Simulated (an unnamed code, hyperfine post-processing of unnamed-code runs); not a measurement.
# Fermi-contact shifts in CaFeO2

How far does Fe shift the 17O and 43Ca resonances of CaFeO2 at 320 K?

Calculated with the unnamed code; DFT, PBEsol+U, plane-wave PAW, default files (PAW set soft_2), collinear spin, scalar-relativistic.

In doubt: where a d or f shell is part filled, a hybrid can land on a higher state (unnamed code), so the values of those runs are not to be relied on.

## 1. Set-up

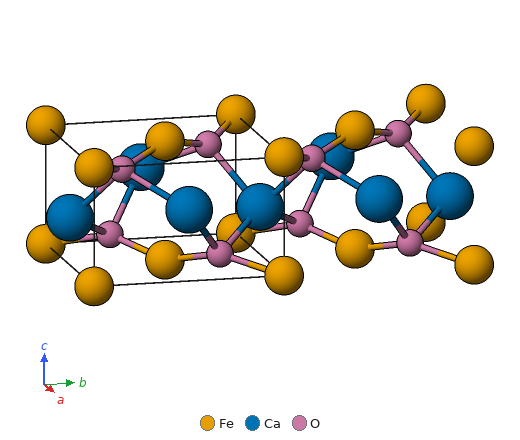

Start, viewed slightly off an axis; iron orange, calcium blue, oxygen pink. 1×2×1 cells are drawn. Bonds to atoms that aren't drawn are left out. Some periodic images of atoms are drawn too.

The cell is a computed entry of the Materials Project; it need not be the form that is stable at ambient conditions. The atoms were relaxed beforehand at this level of theory at fixed cell, with all moments parallel.

## 2. All moments parallel

The hyperfine field is read from the state with all Fe moments parallel, which stands for the saturated paramagnet. A Hubbard U holds the open shell closer to the ion than the plain functional does, which changes how much spin reaches the ligands.

Contents of input.yaml:

```yaml
crystal:
  lattice:
    - [5.5642610001, 0.0, 0.0]
    - [0.0, 5.5642610001, 0.0]
    - [0.0, 0.0, 3.4520065]
  atoms:
    - { symbol: Fe, position: [0.5, 0.5, 0.0], spin: 4.0 }
    - { symbol: Fe, position: [0.0, 0.0, 0.0], spin: 4.0 }
    - { symbol: Ca, position: [0.0, 0.5, 0.6006403119] }
    - { symbol: Ca, position: [0.5, 0.0, 0.3993596881] }
    - { symbol: O, position: [0.2820956275, 0.7820956275, 0.8683560319] }
    - { symbol: O, position: [0.7820956275, 0.7179043725, 0.1316439681] }
    - { symbol: O, position: [0.7179043725, 0.2179043725, 0.8683560319] }
    - { symbol: O, position: [0.2179043725, 0.2820956275, 0.1316439681] }
magnetization:
  spin_polarized: true
kpoints:
  mp_grid: { grid: [4, 4, 7] }
scf:
  lower_state_search: "off"
  occupations: { method: fermi_dirac, width: 0.02 }
hamiltonian:
  xc: pbesol
  hubbard: [{ species: Fe, l: d, u_eff: 4 }]
output:
  efg:
    contact_densities: true
    quadrupole_moments_barn: { Ca: -0.0408, O: -0.02558 }
  forces: false
  write_density: true
  write_potential: true
  elf: true
  volumetric_format: npy
```

Started as:

```bash
dft run input.yaml --threads 4 --pin off --max-ram 8192MiB --backend cpu --events-out ev --progress --plain --runs-dir out
```

Numbers of over 12 decimals in the logs are rounded to 6 here.

The log of the run:

```text
[a pick of lines, long numbers rounded; other set-up, energy and force rows are left out]
Functional definition: PBEsol
Crystal: 8 atoms, lattice volume = 106.878 Å³
Basis set: ecut = 420 eV, 2079 PW (Γ)
Symmetry: 8 space group operations
Magnetic group: BNS 113.267 (UNI 927), of the structure as read, at distance tolerance 4.7e-5 Å
k-points: 24 of 112 (time reversal used)
Functional: x = pbesol(κ = 0.804, μ = 0.123457), c = pbesol(β = 0.046)
SCF iter   1: F=—  HF=-14731.879133 eV  |F-HF|=—  |Δ(HF+E_count)|=         —  Δρ=6.19e-2 (↑5.14e-2 ↓6.19e-2)  dr2=1.13e1  dr2_m=2.72e-1  M=8.000 μB ∫|m|=8.078 μB  β_m=0.30  ethr=3.10e-3  ⟨swp⟩=9.1  Hψ=10727  notcnv=0
preconditioner: auto → Kerker (q_TF=auto, 2.578 Å⁻¹)  [metal: Δε(μ)=0.035 eV  Ē_g=12.937 eV  σ=0.020 eV  W_gap=0.39  n_scr=38 (ndim 8)  ℏωp=26.9 eV  f_vac=0.000  D(μ)=4.71/eV (n_scr^D=38)]
SCF iter   2: F=—  HF=-14730.164548 eV  |F-HF|=—  |Δ(HF+E_count)|=    1.71e0  Δρ=3.19e-2 (↑2.27e-2 ↓3.19e-2)  dr2=2.60e0  dr2_m=2.56e-1  M=8.018 μB ∫|m|=8.284 μB  β_m=0.30  ethr=3.10e-3  ⟨swp⟩=3.5  Hψ=4916  notcnv=0  defer=244
SCF iter   3: F=—  HF=-14730.190911 eV  |F-HF|=—  |Δ(HF+E_count)|=   2.64e-2  Δρ=3.14e-2 (↑1.68e-2 ↓3.14e-2)  dr2=1.53e0  dr2_m=2.47e-1  M=8.018 μB ∫|m|=8.240 μB  β_m=0.65  ethr=3.10e-3  ⟨swp⟩=2.1  Hψ=3158  notcnv=0  defer=260
SCF iter   4: F=—  HF=-14731.032066 eV  |F-HF|=—  |Δ(HF+E_count)|=   8.41e-1  Δρ=1.78e-2 (↑7.77e-3 ↓1.78e-2)  dr2=4.61e-1  dr2_m=6.78e-2  M=8.000 μB ∫|m|=8.118 μB  β_m=0.82  ethr=2.02e-3  ⟨swp⟩=3.8  Hψ=4013  notcnv=0  defer=260
SCF iter   5: F=—  HF=-14731.165889 eV  |F-HF|=—  |Δ(HF+E_count)|=   1.34e-1  Δρ=3.83e-3 (↑3.07e-3 ↓3.83e-3)  dr2=6.54e-2  dr2_m=2.53e-3  M=8.000 μB ∫|m|=8.063 μB  β_m=0.91  ethr=6.07e-4  ⟨swp⟩=3.8  Hψ=4772  notcnv=0  defer=248
SCF iter   6: F=—  HF=-14731.156064 eV  |F-HF|=—  |Δ(HF+E_count)|=   9.82e-3  Δρ=2.25e-3 (↑8.43e-4 ↓2.25e-3)  dr2=7.62e-3  dr2_m=1.08e-3  M=8.000 μB ∫|m|=8.047 μB  β_m=0.96  ethr=8.60e-5  ⟨swp⟩=3.5  Hψ=4396  notcnv=0  defer=248
SCF iter   7: F=—  HF=-14731.157821 eV  |F-HF|=—  |Δ(HF+E_count)|=   1.76e-3  Δρ=1.64e-3 (↑9.01e-4 ↓1.64e-3)  dr2=3.82e-3  dr2_m=5.05e-4  M=8.000 μB ∫|m|=8.048 μB  β_m=0.90  ethr=1.00e-5  ⟨swp⟩=2.2  Hψ=3682  notcnv=0  defer=248
SCF iter   8: F=—  HF=-14731.157721 eV  |F-HF|=—  |Δ(HF+E_count)|=   9.96e-5  Δρ=1.04e-3 (↑4.65e-4 ↓1.04e-3)  dr2=1.04e-3  dr2_m=2.49e-4  M=8.000 μB ∫|m|=8.048 μB  β_m=0.84  ethr=5.03e-6  ⟨swp⟩=2.5  Hψ=4340  notcnv=0  defer=248
SCF iter   9: F=—  HF=-14731.158122 eV  |F-HF|=—  |Δ(HF+E_count)|=   4.00e-4  Δρ=6.39e-4 (↑1.46e-4 ↓6.39e-4)  dr2=2.70e-4  dr2_m=9.67e-5  M=8.000 μB ∫|m|=8.049 μB  β_m=0.77  ethr=1.37e-6  ⟨swp⟩=2.0  Hψ=3285  notcnv=0  defer=248
SCF iter  10: F=—  HF=-14731.158447 eV  |F-HF|=—  |Δ(HF+E_count)|=   3.25e-4  Δρ=1.18e-4 (↑5.30e-5 ↓1.18e-4)  dr2=1.55e-5  dr2_m=2.65e-6  M=8.000 μB ∫|m|=8.051 μB  β_m=0.88  ethr=3.55e-7  ⟨swp⟩=2.0  Hψ=3344  notcnv=0  defer=248
SCF iter  11: F=—  HF=-14731.158451 eV  |F-HF|=—  |Δ(HF+E_count)|=   4.92e-6  Δρ=2.73e-5 (↑1.32e-5 ↓2.73e-5)  dr2=1.53e-6  dr2_m=1.32e-7  M=8.000 μB ∫|m|=8.051 μB  β_m=0.94  ethr=2.03e-8  ⟨swp⟩=2.0  Hψ=3135  notcnv=0  defer=248
SCF iter  12: F=—  HF=-14731.158452 eV  |F-HF|=—  |Δ(HF+E_count)|=   5.61e-7  Δρ=7.79e-6 (↑5.98e-6 ↓7.79e-6)  dr2=1.73e-7  dr2_m=3.23e-9  M=8.000 μB ∫|m|=8.051 μB  β_m=0.97  ethr=2.01e-9  ⟨swp⟩=2.0  Hψ=3967  notcnv=0  defer=248
SCF iter  13: F=-14731.158452 eV  HF=-14731.158452 eV  |F-HF|=1.50e-9  |Δ(HF+E_count)|=   3.62e-8  Δρ=1.93e-6 (↑1.93e-6 ↓1.85e-6)  dr2=1.42e-8  dr2_m=1.63e-10  M=8.000 μB ∫|m|=8.051 μB  ethr=1.32e-10  ⟨swp⟩=9.9  Hψ=8753  notcnv=0
SCF 1 converged in 13 iterations: F = -14731.158452 eV  dr2 = 1.42e-8
SCF converged after 13 iterations
Magnetization: 8.0000 μB (42.0000 up, 34.0000 down)
Absolute magnetization: 8.0516 μB (∫|ρ↑−ρ↓|, with the PAW one-centre terms)
Per-site moments (μB) at R_I (Å): [(3.345249, 0.839356), (3.345249, 0.839356), (0.00415753, 0.972774), (0.00415753, 0.972774), (0.111310, 0.839356), (0.111310, 0.839356), (0.111310, 0.839356), (0.111310, 0.839356)]
Free energy (F): -14731.158452 eV
Fermi energy:    10.032090 eV
--- PAW observables at the nuclei: V_zz in 10²¹ V/m², potentials from the cell's mean, atoms counted from 1 ---
  atom   1  Fe V_zz =    -5.320436   η = 0.0000   by run symmetry: allowed
            electrostatic potential = -3203.223617 V   contact ρ = 100338.417666 e/Å³   contact ρ_s (e/Å³): all electrons -3.237663, valence +5.558044
  atom   2  Fe V_zz =    -5.320436   η = 0.0000   by run symmetry: allowed
            electrostatic potential = -3203.223617 V   contact ρ = 100338.417666 e/Å³   contact ρ_s (e/Å³): all electrons -3.237663, valence +5.558044
  atom   3  Ca V_zz =    +1.090768   η = 0.5929   by run symmetry: allowed   C_q = -1.0761 MHz
            electrostatic potential = -2216.791498 V   contact ρ = 41138.301069 e/Å³   contact ρ_s (e/Å³): all electrons -0.015059, valence -0.009243
  atom   4  Ca V_zz =    +1.090768   η = 0.5929   by run symmetry: allowed   C_q = -1.0761 MHz
            electrostatic potential = -2216.791498 V   contact ρ = 41138.301069 e/Å³   contact ρ_s (e/Å³): all electrons -0.015059, valence -0.009243
  atom   5  O  V_zz =    +4.963768   η = 0.4845   by run symmetry: allowed   C_q = -3.0702 MHz
            electrostatic potential = -623.705177 V   contact ρ = 2143.349329 e/Å³   contact ρ_s (e/Å³): all electrons +0.834722, valence +1.011538
  atom   6  O  V_zz =    +4.963768   η = 0.4845   by run symmetry: allowed   C_q = -3.0702 MHz
            electrostatic potential = -623.705177 V   contact ρ = 2143.349329 e/Å³   contact ρ_s (e/Å³): all electrons +0.834722, valence +1.011538
  atom   7  O  V_zz =    +4.963768   η = 0.4845   by run symmetry: allowed   C_q = -3.0702 MHz
            electrostatic potential = -623.705177 V   contact ρ = 2143.349329 e/Å³   contact ρ_s (e/Å³): all electrons +0.834722, valence +1.011538
  atom   8  O  V_zz =    +4.963768   η = 0.4845   by run symmetry: allowed   C_q = -3.0702 MHz
            electrostatic potential = -623.705177 V   contact ρ = 2143.349329 e/Å³   contact ρ_s (e/Å³): all electrons +0.834722, valence +1.011538
--- Band table (eV; the first three rows and the last of 48) ---
  k-point 0 ↑: bands = ["-79.7802", "-79.7801", "-46.3030", "-46.3030", "-46.3016", "-46.3016", "-45.2370", "-45.2368", "-29.6838", "-29.6725", "-11.2452", "-11.2452", "-10.8556", "-10.8556", "-10.7200", "-10.6812", "-8.6741", "-7.9970", "-7.5026", "-7.5026", "2.4202", "2.5554", "2.8231", "3.7325", "3.7325", "3.8659", "4.0552", "4.0552", "4.4570", "4.4617", "4.9842", "5.5941", "5.5941", "6.6249", "6.8956", "7.1118", "7.1118", "7.5939", "7.6690", "7.6690", "7.6720", "9.4851", "10.5791", "13.8636", "13.9233", "14.4175", "14.6393", "14.6393", "14.9873", "15.2262", "16.6297"]
  k-point 1 ↑: bands = ["-79.7802", "-79.7801", "-46.3029", "-46.3029", "-46.3015", "-46.3015", "-45.2379", "-45.2378", "-29.6781", "-29.6671", "-11.2020", "-11.2020", "-10.8935", "-10.8485", "-10.8485", "-10.7473", "-8.5146", "-7.9429", "-7.5594", "-7.5594", "2.4139", "2.6318", "2.9229", "3.6846", "3.6846", "3.8744", "3.9811", "3.9811", "4.2039", "4.6915", "5.1368", "5.5585", "5.5585", "6.6719", "6.9449", "7.0821", "7.0821", "7.1909", "7.5343", "7.6766", "7.6766", "9.3536", "11.0776", "13.9970", "14.2111", "14.2543", "14.6459", "14.6459", "15.0565", "15.4426", "16.5617"]
  k-point 2 ↑: bands = ["-79.7802", "-79.7801", "-46.3028", "-46.3028", "-46.3014", "-46.3014", "-45.2400", "-45.2398", "-29.6653", "-29.6548", "-11.1854", "-11.0992", "-11.0992", "-10.9288", "-10.8326", "-10.8326", "-8.1951", "-7.8415", "-7.6930", "-7.6930", "2.4139", "2.7954", "3.1222", "3.5791", "3.5791", "3.8259", "3.8259", "3.8933", "3.9127", "4.8855", "5.4776", "5.4776", "5.6082", "6.4568", "6.8750", "7.0489", "7.0489", "7.0521", "7.3380", "7.6510", "7.6510", "8.9166", "12.0828", "13.2177", "14.6212", "14.6212", "14.8169", "15.0988", "15.1877", "15.9249", "16.6891"]
  k-point 23 ↓: bands = ["-75.6349", "-75.6349", "-41.9808", "-41.9808", "-41.9784", "-41.9784", "-41.7177", "-41.7177", "-29.6436", "-29.6436", "-11.1771", "-11.1771", "-10.9995", "-10.9995", "-10.8059", "-10.8059", "-7.7584", "-7.7584", "-7.4054", "-7.4054", "4.3371", "4.3371", "5.3135", "5.3135", "5.8806", "5.8806", "6.2147", "6.2147", "6.3548", "6.3548", "6.9548", "6.9548", "8.5401", "8.5401", "11.8017", "11.8017", "12.0448", "12.0448", "12.3631", "12.3631", "12.5489", "12.5489", "13.5847", "13.5847", "15.1136", "15.1136", "15.2087", "15.2087", "15.9405", "15.9405", "16.2841"]
Occupation matrices written to <dir>
```

The job ended after 5.3 s (4 threads of AMD EPYC 9R45, shared host; peak memory 0.64 GiB).

The cell holds 8.00 μB on 2 Fe, so S = 2.00. The contact field is B = (2μ₀/3) μB ρ_s, 7.769 T for 1 e/Å³, and A_iso = γB/(2πS) sums over all ions. The valence part leaves out the polarisation of the shells that the files keep in the core (H has none; for Li and Na most or all inner electrons count as valence):

```csv
site,atom,atoms in cell,links to Fe,field (T),valence part (T),A_iso (MHz)
O,5,4,bonded to 2 Fe at 2.03 Å,6.49,7.86,-18.7
Ca,3,2,8 Fe through links of 86 to 88° (8) and 104° (4),-0.117,-0.0718,0.168
```

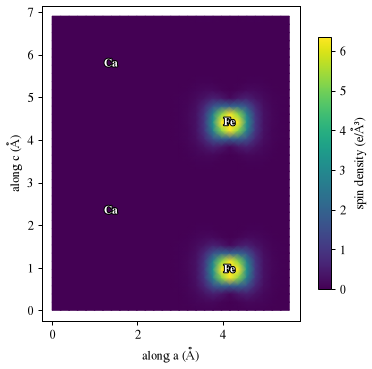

Spin density in the ac plane at fractional y = 0.000, with atoms of Fe and Ca within 0.2 Å of it. The map starts off the cell's origin, so that atoms lie inside it.

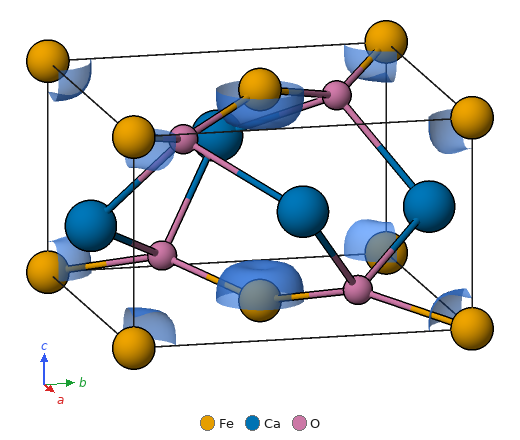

Surface of spin density = 0.55 e/Å³, which holds about 70 % of the integral of its size. Bonds to atoms that aren't drawn are left out.

## 3. One ion reversed at a time

Above the ordering point the moments are not free: their couplings set the Weiss constant, which scales every shift. Reversing one ion measures these couplings, and shows at once how much of each shift that ion sends.

input.yaml: that of step 2 with these lines changed.

```diff
@@ -6,4 +6,4 @@
   atoms:
-    - { symbol: Fe, position: [0.5, 0.5, 0.0], spin: 4.0 }
-    - { symbol: Fe, position: [0.0, 0.0, 0.0], spin: 4.0 }
+    - { symbol: Fe, position: [0.5, 0.5, 0.0], spin: -3.3 }
+    - { symbol: Fe, position: [0.0, 0.0, 0.0], spin: 3.3 }
     - { symbol: Ca, position: [0.0, 0.5, 0.6006403119] }
@@ -29,5 +29 @@
   forces: false
-  write_density: true
-  write_potential: true
-  elf: true
-  volumetric_format: npy
```

The log of the run:

```text
[a pick of lines, long numbers rounded; other set-up, energy and force rows are left out]
[...]
atom   1  Fe V_zz =    -5.169121   η = 0.0000   by run symmetry: allowed
[...]
atom   2  Fe V_zz =    -5.169133   η = 0.0000   by run symmetry: allowed
[...]
atom   3  Ca V_zz =    +1.080326   η = 0.6016   by run symmetry: allowed   C_q = -1.0658 MHz
[...]
atom   4  Ca V_zz =    +1.080326   η = 0.6016   by run symmetry: allowed   C_q = -1.0658 MHz
[...]
atom   5  O  V_zz =    +5.101066   η = 0.4912   by run symmetry: allowed   C_q = -3.1551 MHz
[...]
atom   6  O  V_zz =    +5.101066   η = 0.4912   by run symmetry: allowed   C_q = -3.1551 MHz
[...]
atom   7  O  V_zz =    +5.101066   η = 0.4912   by run symmetry: allowed   C_q = -3.1551 MHz
[...]
atom   8  O  V_zz =    +5.101066   η = 0.4912   by run symmetry: allowed   C_q = -3.1551 MHz
[...]
Occupation matrices written to <dir>
```

The job ended after 4.6 s (4 threads; peak memory 0.64 GiB; 17 s of CPU time).

The parallel state has -14731.1585 eV at zero smearing. Each flip reverses one ion with all its periodic images. It gives an energy and, by half the change of the contact field, the share of that set of ions in each shift at 320 K (ppm; atoms of one site can get unlike shares):

```csv
atom reversed,energy (eV),change (meV),O,Ca
Fe1,-14731.2956,-137.1,13600,-246
```

In mean-field theory Θ = ΔE (S + 1) / (6 S k_B): Θ = -398 K. Couplings between an ion and its own images are missing, and in this cell images lie no farther than 1.2 times the shortest distance between magnetic ions, so couplings that may matter are lost and this Θ is not relied on. Θ = 0 is used for the shifts.

## 4. Other levels of theory

Spin transfer to the ligands hangs on how far the functional delocalises the open shell, so other levels show how much the fields depend on it.

Contact fields (T) with all moments parallel; times on 4 threads of AMD EPYC 9R45, shared host. HSE06 ran on a 3×3×5 mesh, against 4×4×7 for the first row. r2SCANh ran on a 3×3×5 mesh, against 4×4×7 for the first row. Each level takes the cutoff that its files ask for.

```csv
level,moment (μB),time,O,Ca
PBEsol +U Fe 4 eV,8.00,5.3 s,6.49,-0.117
r2SCAN +U Fe 2 eV,8.00,13 s,8.01,-0.600
"PBEsol, all-electron datasets (gap closed)",7.84,27 s,7.21,-0.459
HSE06 (in doubt),8.00,21 s,7.23,-1.000
r2SCANh (in doubt),8.00,32 s,8.22,-1.03
```

## 5. From fields to shifts

The shift is δ = B · g μB (S + 1) / (3 k_B (T − Θ)) with g = 2; at 320 K and Θ = 0 K one tesla gives 4198 ppm. The anisotropy is a sum over point dipoles on the Fe ions, scaled alike; on atoms bound to Fe, spin in their own p shell adds an anisotropy that this leaves out.

```csv
site,nucleus,δ_iso (ppm),with the calculated Θ,reduced anisotropy (ppm),asymmetry
O,17O,27200,12100,6180,0.17
Ca,43Ca,-491,-219,-560,0.00
```

The reduced anisotropy is δ_zz − δ_iso, with zz the principal value farthest from δ_iso. The Weiss constant adds its own doubt: exchange couplings from semilocal functionals with a U can miss even their sign, and a Θ lower by 100 K would lower every shift by 24 %.

## 6. Outcome

| Quantity | Value |
| --- | --- |
| spin of Fe | 2.00 |
| Weiss constant, mean field (rough, not used) | -398 K |
| 17O contact shift at 320 K, Θ = 0 K | 27200 ppm |
| 43Ca contact shift at 320 K, Θ = 0 K | -491 ppm |

What this shows: At 320 K the Fe moments shift 17O on O by 27200 ppm and 43Ca on Ca by -491 ppm, scaled with a pure Curie law. No measured Weiss constant is at hand, and the one from single flips is too rough to scale with, so the shifts are given for a pure Curie law; the couplings found are strong, so their size is uncertain by a factor of two or more. The calculated Θ of -398 K would multiply them by 0.45. Over the levels shown that keep the moment and carry no mark, the field at O runs from 6.49 T (PBEsol +U Fe 4 eV) to 8.01 T (r2SCAN +U Fe 2 eV). Some levels end with another total moment, so their fields belong to another state. 1 further run of this session (trial settings, or flips that did not finish) is not shown. All this holds only well above the ordering temperature and the strongest exchange, neither of which is computed. The orbital (chemical) shift and the pseudocontact shift from g anisotropy are not included. The moment is taken as spin only; Fe in this state can carry an orbital part, which raises the real effective moment. Couplings this strong may order the moments above this temperature, where no paramagnetic shift is seen. For anions bound to the magnetic ion the point-dipole anisotropy lacks the spin in their own p orbitals, and their lines are broad and relax fast. The dipole sum is for a spherical crystallite; bulk susceptibility, which broadens real lines, and quadrupolar couplings are left out.

[Logs are printed without paths, hosts, clocks, repeated set-up lines and the standing remarks that a program may print on its own settings, such as how far it seeks lower states.]

[Hosts, paths, dates, database ids (printed as entryN), source tags and the programs' standing remarks are cut or masked in the printed files.]
